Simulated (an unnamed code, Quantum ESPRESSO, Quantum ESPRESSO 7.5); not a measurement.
**Rh(111), 5 layers: capacitance across a vacuum gap**

How does the Fermi level of Rh(111), 5 layers move as charge is added against a counter-electrode?

Method: plane-wave DFT, PBE, GBRV ultrasoft pseudopotentials (geometry by the unnamed code with PAW datasets; geometry under PBE), in Quantum ESPRESSO 7.5.

**What experiment says.**

“Anisotropic work function of elemental crystals” (2019, arxiv:1902.07811) quotes from earlier work for Rh (clean (111) face): work function (clean (111) face) 5.46 eV.

## Step 1: The structure

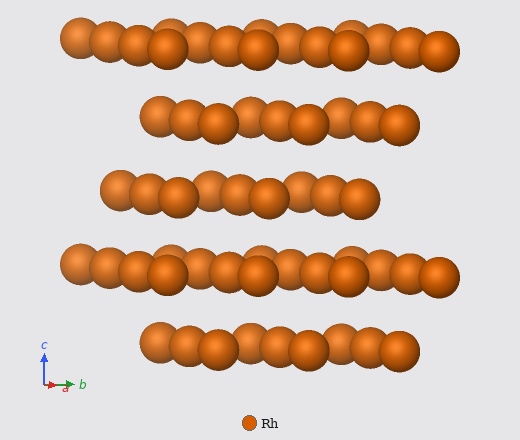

Start, viewed from the side, with the c axis up; rhodium orange. 3×3×1 cells are drawn. Some periodic images of atoms are drawn too.

The cell holds 5 atoms: 5 Rh. Cell: a = 2.687 Å, b = 2.687 Å, c = 23.776 Å, α = 90.0°, β = 90.0°, γ = 60.0°. It derives from Rh. Vacuum lies along c.

## Step 2: Geometry from the unnamed code

The geometry comes first, from a plane-wave PAW code, so that the later runs on this slab share one structure.

input.yaml

```yaml
crystal:
  lattice:
    - [2.6870057685, 0.0, 0.0]
    - [1.3435028843, 2.3270152556, 0.0]
    - [0.0, 0.0, 23.7757240917]
  atoms:
    - { symbol: Rh, position: [0.6666666667, 0.6666666667, 0.315447806] }
    - { symbol: Rh, position: [0.0, 0.0, 0.407723903] }
    - { symbol: Rh, position: [0.3333333333, 0.3333333333, 0.5] }
    - { symbol: Rh, position: [0.6666666667, 0.6666666667, 0.592276097] }
    - { symbol: Rh, position: [0.0, 0.0, 0.684552194] }
kpoints:
  mp_grid: { grid: [12, 12, 1] }
hamiltonian:
  xc: pbe
scf:
  occupations: { method: fermi_dirac, width: 0.1 }
  convergence: { dr2_threshold: 1.0e-08 }
efield:
  axis: 3
  dipole_correction: true
  ramp_position: 0.97
  ramp_width: 0.04
relax:
  f_tol: 0.01
  constraints: [{ sites: [0, 1, 2] }]
output:
  write_potential: true
  write_density: true
  volumetric_format: npy
```

Command:

```bash
$ dft run input.yaml --threads 4 --pin off --max-ram 8192MiB --backend cpu --events-out ev --progress --plain --runs-dir out
```

Numbers of over 12 decimals in the logs are rounded to 6 here.

Output:

```text
Engine: dft, aarch64-unknown-linux-gnu
Pseudopotentials: kind: paw
Pseudopotential: Rh, paw, valence charge 17, recommended cutoff 420 eV (normal), Rh.paw
Functional definition: PBE
  parameter kappa = 0.804
  parameter beta = 0.066725
  exchange = pbe_x(kappa = kappa, mu = beta*pi^2/3)
  correlation = pbe_c(beta = beta)
Crystal: 5 atoms, lattice volume = 148.663 Å³
Basis set: ecut = 420 eV, 2965 PW (Γ), exchange–correlation on 36×36×320 points (8 copies of the dense FFT grid, shifted against one another)
Bands: 51, of which v1, the nominal top of the filled ones, is band 43 counted from 1 (42 counted from 0)
Symmetry: 6 space group operations
k-points: 19 of 144 (time reversal used)
Non-local potential: Rh, projectors of the file, l = 0: 3, l = 1: 2, l = 2: 2, l = 3: 1
PAW form: soft (Blöchl's): semilocal exchange-correlation on the pseudo side does not see the compensation charge
PAW one-centre angular grid: Rh, 590 points (default); XC on 64 Gauss nodes
Initial density: superposition of atomic densities (neutral atoms: chi_scale 0, normalization atom), corrected by the library's trained network
Initial wavefunctions: pseudopotential atomic-orbital guess
Functional: x = pbe(κ = 0.804, μ = 0.219515), c = pbe(β = 0.066725)
SCF iter   1: F=—  HF=-32012.962708 eV  |F-HF|=—  |Δ(HF+E_count)|=         —  Δρ=5.44e-3  dr2=9.03e-2  ethr=1.77e-3  p=-0.000 e·Å  D=-2.15e-4 V/Å  ΔV_dip=0.01 eV  dr2_dipole=2.84e-4  V_vac-E_F(+/−)=5.01/5.00 eV  ⟨swp⟩=8.4  Hψ=4391  notcnv=0  defer=3
efield: sawtooth ramp at fractional position 0.9700 (set: `efield.ramp_position`, or a place that a band, a saddle search or an elastic batch's reference lends), width 0.0400; the density the first Hamiltonian is built on has a dipole p = -0.000 e·Å; the dipole correction subtracts the counter field D = -2.15e-4 V/Å, which shifts the + side's vacuum level by +0.01 eV against the − side's; the planar-averaged density in the ramp window peaks in size at 8.1e-5 e/Å³
preconditioner: auto → LDOS  [metal: Δε(μ)=0.046 eV  Ē_g=5.603 eV  σ=0.100 eV  W_gap=0.11  n_scr=18 (ndim 8)  ℏωp=20.4 eV  f_vac=0.490  D(μ)=7.46/eV (n_scr^D=88)  β→1.0]
SCF iter   2: F=—  HF=-32012.961664 eV  |F-HF|=—  |Δ(HF+E_count)|=   1.04e-3  Δρ=2.60e-3  dr2=1.24e-2  ethr=1.06e-4  p=0.000 e·Å  D=1.13e-4 V/Å  ΔV_dip=-0.00 eV  dr2_dipole=1.83e-4  V_vac-E_F(+/−)=5.17/5.17 eV  ⟨swp⟩=2.1  Hψ=1471  notcnv=0  defer=9
SCF iter   3: F=—  HF=-32012.960561 eV  |F-HF|=—  |Δ(HF+E_count)|=   1.10e-3  Δρ=6.32e-4  dr2=1.36e-3  ethr=1.45e-5  p=0.000 e·Å  D=6.19e-5 V/Å  ΔV_dip=-0.00 eV  dr2_dipole=5.15e-5  V_vac-E_F(+/−)=5.16/5.16 eV  ⟨swp⟩=2.2  Hψ=1388  notcnv=0  defer=9
SCF iter   4: F=—  HF=-32012.960491 eV  |F-HF|=—  |Δ(HF+E_count)|=   6.99e-5  Δρ=2.39e-4  dr2=1.93e-4  ethr=1.60e-6  p=0.000 e·Å  D=2.57e-5 V/Å  ΔV_dip=-0.00 eV  dr2_dipole=6.07e-6  V_vac-E_F(+/−)=5.16/5.16 eV  ⟨swp⟩=2.2  Hψ=1424  notcnv=0  defer=9
SCF iter   5: F=—  HF=-32012.960505 eV  |F-HF|=—  |Δ(HF+E_count)|=   1.40e-5  Δρ=1.12e-4  dr2=3.80e-5  ethr=2.28e-7  p=0.000 e·Å  D=4.58e-6 V/Å  ΔV_dip=-0.00 eV  dr2_dipole=7.88e-8  V_vac-E_F(+/−)=5.16/5.16 eV  ⟨swp⟩=2.4  Hψ=1472  notcnv=0  defer=9
SCF iter   6: F=—  HF=-32012.960484 eV  |F-HF|=—  |Δ(HF+E_count)|=   2.04e-5  Δρ=2.34e-5  dr2=2.09e-6  ethr=4.48e-8  p=0.000 e·Å  D=2.64e-6 V/Å  ΔV_dip=-0.00 eV  dr2_dipole=4.57e-8  V_vac-E_F(+/−)=5.16/5.16 eV  ⟨swp⟩=2.3  Hψ=1439  notcnv=0  defer=9
SCF iter   7: F=—  HF=-32012.960485 eV  |F-HF|=—  |Δ(HF+E_count)|=   3.14e-7  Δρ=6.84e-6  dr2=7.01e-8  ethr=2.46e-9  p=0.000 e·Å  D=1.55e-6 V/Å  ΔV_dip=-0.00 eV  dr2_dipole=5.09e-9  V_vac-E_F(+/−)=5.16/5.16 eV  ⟨swp⟩=2.3  Hψ=1517  notcnv=0  defer=9
SCF iter   8: F=-32012.960485 eV  HF=-32012.960485 eV  |F-HF|=2.03e-8  |Δ(HF+E_count)|=   1.50e-7  Δρ=2.07e-6  dr2=4.29e-9  ethr=1.18e-11  p=0.000 e·Å  D=1.36e-6 V/Å  ΔV_dip=-0.00 eV  dr2_dipole=1.90e-11  V_vac-E_F(+/−)=5.16/5.16 eV  ⟨swp⟩=10.8  Hψ=7633  notcnv=0
SCF 1 converged in 8 iterations: F = -32012.960485 eV  dr2 = 4.29e-9
  greatest PAW one-centre occupation: 1.000 electrons in one spin orbital (limit 2), on the Rh atom at site 2 (counted from 0), in its partial waves of l = 0
relax step   1: F+E_penalty+E_count = -32012.96048490 eV  Δ(F+E_penalty+E_count) = +0.000e0 eV  max|allowed force component| = 2.238e-1 eV/Å  Δτ_max = 0.0000 Å  (8 SCF iters, accepted)
Initial density: handed on by an earlier stage of this run
Initial wavefunctions: those handed on with the density
iter 1 solved again at ethr=4.07e-5 eV; its pass at ethr=3.10e-3 eV (dr2=3.46e-2 eV) is discarded
SCF iter   1: F=—  HF=-32012.964093 eV  |F-HF|=—  |Δ(HF+E_count)|=         —  Δρ=3.42e-3  dr2=3.48e-2  ethr=4.07e-5  p=0.000 e·Å  D=4.27e-7 V/Å  ΔV_dip=-0.00 eV  dr2_dipole=1.33e-2  V_vac-E_F(+/−)=5.16/5.16 eV  ⟨swp⟩=1.9  Hψ=2764  notcnv=0  defer=9
efield: sawtooth ramp at fractional position 0.9700 (set: `efield.ramp_position`, or a place that a band, a saddle search or an elastic batch's reference lends), width 0.0400; the density the first Hamiltonian is built on has a dipole p = 0.000 e·Å; the dipole correction subtracts the counter field D = 4.27e-7 V/Å, which shifts the + side's vacuum level by -0.00 eV against the − side's; the planar-averaged density in the ramp window peaks in size at 7.1e-7 e/Å³
preconditioner: auto → LDOS  [metal: Δε(μ)=0.039 eV  Ē_g=5.585 eV  σ=0.100 eV  W_gap=0.10  n_scr=18 (ndim 8)  ℏωp=20.4 eV  f_vac=0.490  D(μ)=7.54/eV (n_scr^D=88)  β→1.0]
SCF iter   2: F=—  HF=-32012.963573 eV  |F-HF|=—  |Δ(HF+E_count)|=   5.20e-4  Δρ=1.66e-3  dr2=3.57e-3  ethr=4.07e-5  p=0.000 e·Å  D=3.41e-4 V/Å  ΔV_dip=-0.01 eV  dr2_dipole=4.12e-4  V_vac-E_F(+/−)=5.15/5.15 eV  ⟨swp⟩=2.7  Hψ=1533  notcnv=0  defer=9
SCF iter   3: F=—  HF=-32012.963080 eV  |F-HF|=—  |Δ(HF+E_count)|=   4.93e-4  Δρ=9.69e-4  dr2=1.63e-3  ethr=4.20e-6  p=-0.001 e·Å  D=-1.01e-3 V/Å  ΔV_dip=0.02 eV  dr2_dipole=8.87e-5  V_vac-E_F(+/−)=5.18/5.16 eV  ⟨swp⟩=3.4  Hψ=2184  notcnv=0  defer=9
SCF iter   4: F=—  HF=-32012.962767 eV  |F-HF|=—  |Δ(HF+E_count)|=   3.13e-4  Δρ=3.71e-4  dr2=1.89e-4  ethr=1.92e-6  p=-0.000 e·Å  D=-5.25e-4 V/Å  ΔV_dip=0.01 eV  dr2_dipole=3.56e-5  V_vac-E_F(+/−)=5.17/5.16 eV  ⟨swp⟩=2.2  Hψ=1395  notcnv=0  defer=9
SCF iter   5: F=—  HF=-32012.962734 eV  |F-HF|=—  |Δ(HF+E_count)|=   3.25e-5  Δρ=8.09e-5  dr2=9.70e-6  ethr=2.23e-7  p=-0.000 e·Å  D=-3.98e-4 V/Å  ΔV_dip=0.01 eV  dr2_dipole=4.10e-7  V_vac-E_F(+/−)=5.17/5.16 eV  ⟨swp⟩=2.1  Hψ=1456  notcnv=0  defer=9
SCF iter   6: F=—  HF=-32012.962687 eV  |F-HF|=—  |Δ(HF+E_count)|=   4.69e-5  Δρ=2.59e-5  dr2=1.26e-6  ethr=1.14e-8  p=-0.000 e·Å  D=-3.79e-4 V/Å  ΔV_dip=0.01 eV  dr2_dipole=2.23e-8  V_vac-E_F(+/−)=5.17/5.16 eV  ⟨swp⟩=2.8  Hψ=1963  notcnv=0  defer=9
SCF iter   7: F=—  HF=-32012.962688 eV  |F-HF|=—  |Δ(HF+E_count)|=   1.85e-7  Δρ=5.18e-6  dr2=6.66e-8  ethr=1.48e-9  p=-0.000 e·Å  D=-3.81e-4 V/Å  ΔV_dip=0.01 eV  dr2_dipole=1.58e-9  V_vac-E_F(+/−)=5.16/5.16 eV  ⟨swp⟩=2.2  Hψ=1587  notcnv=0  defer=9
SCF iter   8: F=-32012.962688 eV  HF=-32012.962688 eV  |F-HF|=6.53e-9  |Δ(HF+E_count)|=   6.10e-8  Δρ=1.96e-6  dr2=8.52e-9  ethr=1.18e-11  p=-0.000 e·Å  D=-3.83e-4 V/Å  ΔV_dip=0.01 eV  dr2_dipole=1.08e-9  V_vac-E_F(+/−)=5.17/5.16 eV  ⟨swp⟩=10.7  Hψ=7514  notcnv=0
SCF 2 converged in 8 iterations: F = -32012.962688 eV  dr2 = 8.52e-9
relax step   2: F+E_penalty+E_count = -32012.96268769 eV  Δ(F+E_penalty+E_count) = -2.203e-3 eV  max|allowed force component| = 5.707e-2 eV/Å  Δτ_max = 0.0350 Å  (8 SCF iters, accepted)
SCF iter   1: F=—  HF=-32012.963171 eV  |F-HF|=—  |Δ(HF+E_count)|=         —  Δρ=1.10e-3  dr2=5.61e-3  ethr=3.60e-5  p=-0.000 e·Å  D=-3.83e-4 V/Å  ΔV_dip=0.01 eV  dr2_dipole=2.47e-3  V_vac-E_F(+/−)=5.16/5.15 eV  ⟨swp⟩=2.8  Hψ=1838  notcnv=0  defer=9
efield: sawtooth ramp at fractional position 0.9700 (set: `efield.ramp_position`, or a place that a band, a saddle search or an elastic batch's reference lends), width 0.0400; the density the first Hamiltonian is built on has a dipole p = -0.000 e·Å; the dipole correction subtracts the counter field D = -3.83e-4 V/Å, which shifts the + side's vacuum level by +0.01 eV against the − side's; the planar-averaged density in the ramp window peaks in size at 1.8e-6 e/Å³
preconditioner: auto → LDOS  [metal: Δε(μ)=0.039 eV  Ē_g=5.590 eV  σ=0.100 eV  W_gap=0.10  n_scr=18 (ndim 8)  ℏωp=20.4 eV  f_vac=0.491  D(μ)=7.54/eV (n_scr^D=88)  β→1.0]
SCF iter   2: F=—  HF=-32012.963081 eV  |F-HF|=—  |Δ(HF+E_count)|=   8.97e-5  Δρ=5.16e-4  dr2=3.05e-4  ethr=6.60e-6  p=-0.000 e·Å  D=-4.17e-4 V/Å  ΔV_dip=0.01 eV  dr2_dipole=2.44e-5  V_vac-E_F(+/−)=5.17/5.16 eV  ⟨swp⟩=2.0  Hψ=1302  notcnv=0  defer=9
SCF iter   3: F=—  HF=-32012.963028 eV  |F-HF|=—  |Δ(HF+E_count)|=   5.32e-5  Δρ=2.99e-4  dr2=1.50e-4  ethr=3.59e-7  p=-0.000 e·Å  D=-2.03e-5 V/Å  ΔV_dip=0.00 eV  dr2_dipole=1.00e-5  V_vac-E_F(+/−)=5.16/5.16 eV  ⟨swp⟩=3.3  Hψ=2221  notcnv=0  defer=9
SCF iter   4: F=—  HF=-32012.963003 eV  |F-HF|=—  |Δ(HF+E_count)|=   2.49e-5  Δρ=5.73e-5  dr2=5.90e-6  ethr=1.76e-7  p=-0.000 e·Å  D=-2.29e-4 V/Å  ΔV_dip=0.01 eV  dr2_dipole=1.57e-6  V_vac-E_F(+/−)=5.16/5.16 eV  ⟨swp⟩=2.0  Hψ=1379  notcnv=0  defer=9
SCF iter   5: F=—  HF=-32012.962964 eV  |F-HF|=—  |Δ(HF+E_count)|=   3.97e-5  Δρ=1.32e-5  dr2=5.04e-7  ethr=6.94e-9  p=-0.000 e·Å  D=-2.49e-4 V/Å  ΔV_dip=0.01 eV  dr2_dipole=4.94e-10  V_vac-E_F(+/−)=5.16/5.16 eV  ⟨swp⟩=2.2  Hψ=1589  notcnv=0  defer=9
SCF iter   6: F=—  HF=-32012.962964 eV  |F-HF|=—  |Δ(HF+E_count)|=   1.81e-7  Δρ=6.19e-6  dr2=1.26e-7  ethr=5.93e-10  p=-0.000 e·Å  D=-2.54e-4 V/Å  ΔV_dip=0.01 eV  dr2_dipole=4.69e-11  V_vac-E_F(+/−)=5.16/5.16 eV  ⟨swp⟩=2.1  Hψ=1506  notcnv=0  defer=9
SCF iter   7: F=—  HF=-32012.962964 eV  |F-HF|=—  |Δ(HF+E_count)|=   6.40e-8  Δρ=1.45e-6  dr2=1.06e-8  ethr=1.49e-10  p=-0.000 e·Å  D=-2.56e-4 V/Å  ΔV_dip=0.01 eV  dr2_dipole=6.01e-11  V_vac-E_F(+/−)=5.16/5.16 eV  ⟨swp⟩=2.1  Hψ=1350  notcnv=0  defer=9
SCF iter   8: F=-32012.962964 eV  HF=-32012.962964 eV  |F-HF|=3.24e-9  |Δ(HF+E_count)|=   1.11e-8  Δρ=6.29e-7  dr2=6.49e-10  ethr=1.18e-11  p=-0.000 e·Å  D=-2.56e-4 V/Å  ΔV_dip=0.01 eV  dr2_dipole=1.89e-10  V_vac-E_F(+/−)=5.16/5.16 eV  ⟨swp⟩=9.3  Hψ=6569  notcnv=0
SCF 3 converged in 8 iterations: F = -32012.962964 eV  dr2 = 6.49e-10
relax step   3: F+E_penalty+E_count = -32012.96296380 eV  Δ(F+E_penalty+E_count) = -2.761e-4 eV  max|allowed force component| = 1.069e-3 eV/Å  Δτ_max = 0.0093 Å  (8 SCF iters, accepted)
NSCF: frozen V_eff on 19 k-points
the band table was solved once a step of the walk had ended and its energy, with any forces and stress, was formed, with the checks that follow a solve (4717 applications of the Hamiltonian). They found nothing against the state; the energy, forces and stress were not computed again (output.eigenvalues in the input reference)
WARN: The output density's exchange-correlation potential varies sharply where the density is thin. Do not read a vacuum level from v_tot or v_xc, or from such a field of the output density. On a cell that repeats whose density bears no net charge and no dipole along the vacuum's axis use v_es (v_loc + v_h of the components); under efield.dipole_correction with no amplitude use v_es + v_field, which holds any externa [...]
SCF converged after 8 iterations
Free energy (F): -32012.962964 eV
Harris-Foulkes:  -32012.962964 eV  (|F-HF|=3.24e-9)
Internal energy: -32012.708078 eV  (E = F + TS)
E sigma→0 (E₀):  -32012.835521 eV
Entropy (-TS):   -0.254886 eV (-50.977 meV/atom)
Fermi energy:    7.585535 eV
Dipole field:    D = -0.000278 V/Å  (p = -0.000228 e·Å, saw-weighted, corrected)
Work function:   Φ+ = 5.1635 eV   Φ− = 5.1569 eV
Levels:          The Fermi level and band energies are counted from a zero that moves with the ramp; work functions are not
--- Per-component energies (eV) ---
  E_band       = -1665.778498
  E_kinetic    = 2863.377095
  E_local      = -130357.372414  (includes V_loc(G=0)·N_el)
  E_nonlocal   = 1775.872060
  E_hartree    = 63399.219661
  E_xc         = -1106.848790
  E_vxc        = -1389.137681  (∫ρ·V_xc dr)
  E_paw        = -17935.499868  (= ΣΔE_a)
  E_vpaw       = -1356.963915  (= ΣTr[D̂ρ^β])
  E_aug_tail   = 0.004257  (compensation charges beyond the density's cutoff)
  E_efield     = 0.000000  (sawtooth field / dipole correction)
  E_vefield    = 0.005815  (∫n·V_field dr)
  E_ewald      = 49348.539922
  E_smearing   = -0.254886  (= −TS)
  E_closure    = -0.000000  (closes the sum)
  Σ components = -32012.962964   (vs F -32012.962964, Δ=0.00e0)
--- Forces (eV/Å), atoms counted from 1 ---
  atom   1  Rh    -0.00000000     0.00000000     0.04765597
  atom   2  Rh     0.00000000     0.00000000    -0.19610847
  atom   3  Rh     0.00000000    -0.00000000     0.14718491
  atom   4  Rh    -0.00000000     0.00000000     0.00018993
  atom   5  Rh     0.00000000     0.00000000     0.00106857
  max |Σ_I F_I| component: 9.08e-6 eV/Å
--- Band table (eV; the first three rows and the last of 19) ---
  k-point 0: bands = [... 39 lower, 6.5834, 6.5834, 6.7016, 6.7016, 7.1474, 7.1474, 7.7504, 7.7504, ... 4 higher]
  k-point 1: bands = [... 39 lower, 6.3863, 6.4036, 6.7471, 6.7485, 6.9201, 7.1267, 7.1552, 7.7561, ... 4 higher]
  k-point 2: bands = [... 39 lower, 5.9078, 6.1895, 6.2964, 6.5234, 6.7424, 7.1656, 7.3182, 7.7628, ... 4 higher]
  k-point 18: bands = [... 39 lower, 6.6245, 7.5261, 7.5338, 7.8181, 7.9019, 7.9044, 14.4820, 14.4850, ... 4 higher]
--- Relaxed structure (3 steps of the walk, 3 accepted, 0 SCFs on fresh bases) ---
  F+E_penalty+E_count = -32012.96296380 eV   max|allowed force component| = 1.069e-3 eV/Å
  atoms:
    - { symbol: Rh, position: [0.666667, 0.666667, 0.315447806] }
    - { symbol: Rh, position: [0.0, 0.0, 0.407724] }
    - { symbol: Rh, position: [0.333333, 0.333333, 0.5] }
    - { symbol: Rh, position: [0.666667, 0.666667, 0.593358] }
    - { symbol: Rh, position: [0, 0, 0.685241] }
```

Wall time 9.3 s (4 threads of Arm Neoverse V2, shared host); peak memory 0.45 GiB.

Relaxation path:

| step | energy less that of the first step (eV) | largest force component (eV/Å) |
| --- | --- | --- |
| 1 | 0.0000 | 0.2238 |
| 2 | -0.0022 | 0.0571 |
| 3 | -0.0025 | 0.0011 |

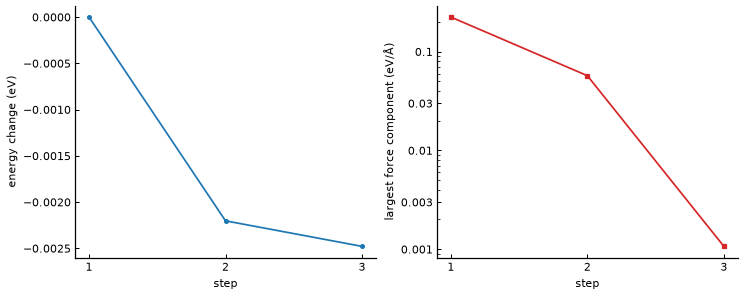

Energy and largest force along the relaxation.

The atoms that moved most (Å):

| atom | dx | dy | dz | length |
| --- | --- | --- | --- | --- |
| Rh4 | 0.000 | 0.000 | 0.026 | 0.026 |
| Rh5 | 0.000 | 0.000 | 0.016 | 0.016 |

Final coordinates:

```cif
data_structure
_symmetry_space_group_name_H-M 'P 1'
_symmetry_Int_Tables_number 1
_cell_length_a 2.6870
_cell_length_b 2.6870
_cell_length_c 23.7757
_cell_angle_alpha 90.000
_cell_angle_beta 90.000
_cell_angle_gamma 60.000
_cell_volume 148.66
loop_
_atom_site_label
_atom_site_type_symbol
_atom_site_fract_x
_atom_site_fract_y
_atom_site_fract_z
_atom_site_occupancy
Rh1 Rh 0.66667 0.66667 0.31545 1
Rh2 Rh 0.00000 0.00000 0.40772 1
Rh3 Rh 0.33333 0.33333 0.50000 1
Rh4 Rh 0.66667 0.66667 0.59336 1
Rh5 Rh 0.00000 0.00000 0.68524 1
```

 Held were the atoms numbered 1, 2 and 3; the forces quoted are those on the free ones.

Read from the output:

```
free energy                     : -32012.9630 eV
energy at zero smearing         : -32012.8355 eV
smearing term TS                : 0.2549 eV
Fermi energy                    : 7.586 eV
symmetry operations             : 6
work function of the upper face : 5.164 eV
work function of the lower face : 5.157 eV
dipole along the normal         : -2.28e-4 e·Å
```

(Part 1 of 6 ends here.)

[Logs are printed without paths, hosts, clocks, repeated set-up lines and the standing remarks that a program may print on its own settings, such as how far it seeks lower states.]

[Hosts, paths, dates, database ids (printed as entryN), source tags and the programs' standing remarks are cut or masked in the printed files.]

[Maps of the electrostatic potential energy from the unnamed code leave out the sawtooth potential of an applied field or a dipole correction, so their vacuum need not be flat; planar profiles and work functions include it.]
